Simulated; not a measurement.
# Phonon dispersion of AgI

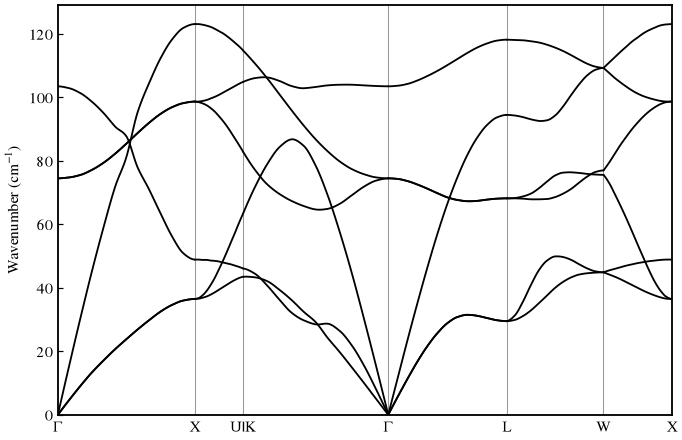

AgI, cubic, space group Fm3̄m (No. 225), with a = 5.899 Å. The phonons were computed with LDA from force constants that density-functional perturbation theory gave on 3 × 3 × 3 wavevectors (a plane-wave cutoff of 420 eV and 12 × 12 × 12 k-points), at the computed lattice constants.

On the lines shown the spectrum ends at 123 cm⁻¹, at X. Along Γ–X, for example, the two lowest branches coincide: they are the transverse acoustic pair, which reaches 36.5 cm⁻¹ at X. The zero-point energy comes to 13.1 meV per atom.

| point | frequencies (cm⁻¹) |
| --- | --- |
| Γ | 0.0 (3×), 74.5 (2×), 104 |
| X | 36.5 (2×), 48.9, 98.7 (2×), 123 |
| U, K | 43.5, 46.1, 63.4, 82.9, 105, 115 |
| L | 29.5 (2×), 68.2 (2×), 94.5, 118 |
| W | 44.9 (2×), 75.6, 77.0, 109 (2×) |

Whether AgI takes this structure at room conditions isn't tested here.

Measured cost: 4.6 min on 2 threads of Intel Xeon Platinum 8488C (Sapphire Rapids), shared host (DFPT phonons, LDA, AgI, 2 atoms, k-mesh 12×12×12, cutoff 420 eV, q-mesh 3×3×3).
